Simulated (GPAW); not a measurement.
Ta vacancy in TaC has these C sites:
A. atom 12: 1 Ta at 2.20 Å and 4 Ta at 2.22 Å (square pyramidal), then 4 C at 3.11 Å and 4 C at 3.14 Å
B. atom 15: 6 Ta at 2.22 Å (octahedral), then 12 C at 3.14 Å and 4 Ta at 3.85 Å

Their C K edges were computed (GPAW, PBE, excited-electron core hole (neutral cell), 15-atom cell with 6.3 Å between holes, 4×4×4 k points, dipole transitions, Gaussian full width 0.9 eV up to 4 eV, rising linearly to 3.5 eV at 25 eV, without spin-orbit coupling) and are given in random order.

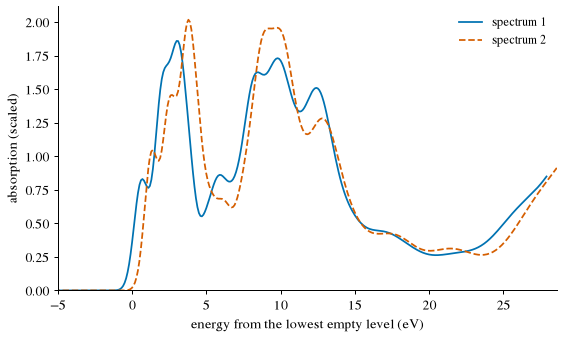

On one photon-energy scale, from the lowest onset; each scaled to a mean of 1 over its first 20 eV.

The database entry behind the starting cell differs from later determinations by our own check (0.1 to 0.3 % short, probably kX units), so it need not match the best structure at ambient conditions.

Question: Which spectrum belongs to which site?

Spectrum 1 is A (onset at +0.00 eV, maxima 0.7 eV (0.83), 3.0 eV (1.86), 9.8 eV (1.73) and 12.4 eV (1.51) above its own zero). Spectrum 2 is B (onset at +0.69 eV, maxima 0.7 eV (1.05), 3.1 eV (2.02), 9.1 eV (1.96) and 12.1 eV (1.28) above its own zero).

What the underlying runs cost (GPAW, PBE, spin-polarised, Ta7C8, 15 atoms, k-mesh 3×3×3, cutoff 400 eV), all on 4 MPI ranks of Intel Xeon 6975P-C (Granite Rapids), shared host:

| run | spectrum's k-mesh | empty bands | core hole | runs | wall time |
| --- | --- | --- | --- | --- | --- |
| SCF | – | – | – | 1 | 42 s |
| core-level spectrum | 4×4×4 | 119 | XCH | 2 | 1.9 to 2 min each |

[Hosts, paths, dates, database ids (printed as entryN), source tags and the programs' standing remarks are cut or masked in the printed files.]

[Lists of maxima count a maximum above −3 eV only where it reaches 4 % of the highest in the window and stands out from its surroundings by 2 % of it (1.5 % where it reaches 55 %); shoulders and weaker maxima are passed over, and of the rest the first, up to two pre-edge ones and the few strongest are named.]
